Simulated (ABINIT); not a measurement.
MgO (Fm-3m), treated twice.

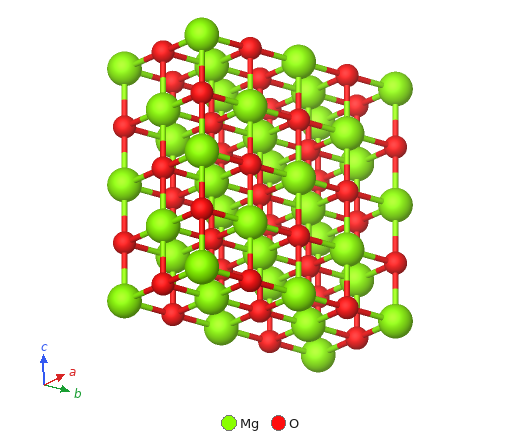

The structure (magnesium green, oxygen red). 1×2×2 conventional cells are drawn. Some periodic images of atoms are drawn too.

Symmetry: Fm-3m, No. 225, cubic system. The conventional cell has a = 4.194 Å, b = 4.194 Å, c = 4.194 Å, α = 90.00°, β = 90.00°, γ = 90.00°. Nearest to Mg lie 6 O at 2.10 Å. O has 6 Mg at 2.10 Å nearest. Farther neighbours and most contacts between anions are not listed.

```xyz
2
Lattice="0.0000 2.0970 2.0970 2.0970 0.0000 2.0970 2.0970 2.0970 0.0000" Properties=species:S:1:pos:R:3 pbc="T T T"
Mg    0.0000    0.0000    0.0000
O     2.0970    2.0970    2.0970
```

The cell and positions are those that the Materials Project relaxed with its own functionals (PBE, PBE+U or r2SCAN), kept fixed.

The first (ABINIT, G0W0 on LDA, norm-conserving files, 6×6×6 mesh, 77 bands, screening to 264 eV, Godby-Needs plasmon pole) moved the gap on the mesh from 4.82 eV to 7.51 eV.

What gap does the second give (ABINIT, QSGW on LDA, norm-conserving files, 6×6×6 mesh, 77 bands, screening to 264 eV, Godby-Needs plasmon pole, carried to self-consistency)?

8.82 eV, that is +1.31 eV from the first. Updating levels and orbitals weakens the screening, and without vertex terms the gap overshoots.

In the updated screening the q = 0 part is built from Kohn-Sham bands under a rigid shift, the other q from the quasiparticle levels.

Measured cost of this study's runs, whether or not they are used above (ABINIT, LDA, MgO, 2 atoms, cutoff 38 Ha), all on 4 MPI ranks of Arm Neoverse V1, shared host:

| run | k-mesh | bands | screening cutoff | frequencies | runs | wall time |
| --- | --- | --- | --- | --- | --- | --- |
| SCF | 8×8×8 | – | – | – | 1 | 4.7 s |
| states at fixed density | 6×6×6 | 85 | – | – | 1 | 11 s |
| screening | 6×6×6 | 77 | 9.7 Ha | plasmon pole | 1 | 58 s |
| G0W0 self-energy | 6×6×6 | 77 | 9.7 Ha | plasmon pole | 1 | 13 s |
| QSGW self-energy, one cycle | 6×6×6 | 77 | 9.7 Ha | plasmon pole | 8 | 9.7 to 10 min each |
| screening, one cycle | 6×6×6 | 77 | 9.7 Ha | plasmon pole | 14 | 3.6 to 62 s each |

Each time is that of one step. Some steps read the files of earlier runs, which need not all be listed here.

[Paths, hosts, dates, memory and timing lines, banners, echoed tables and standing remarks are left out of the program output.]

[Logs are printed without paths, hosts, clocks, repeated set-up lines and the standing remarks that a program may print on its own settings, such as how far it seeks lower states.]

[Runs of the session that timed out or met a known fault of the program may be left out.]

[Hosts, paths, dates, database ids (printed as entryN), source tags and the programs' standing remarks are cut or masked in the printed files.]

[G0W0 gaps are taken among the corrected bands and points alone; a level outside them can change the order at an edge.]

[Where the unnamed code stands beside ABINIT at settings called matched, ABINIT's density can come from a denser mesh and the files from another edition; pairs whose starting gaps differed by over 0.03 eV were left out, so agreement reads better than it is.]
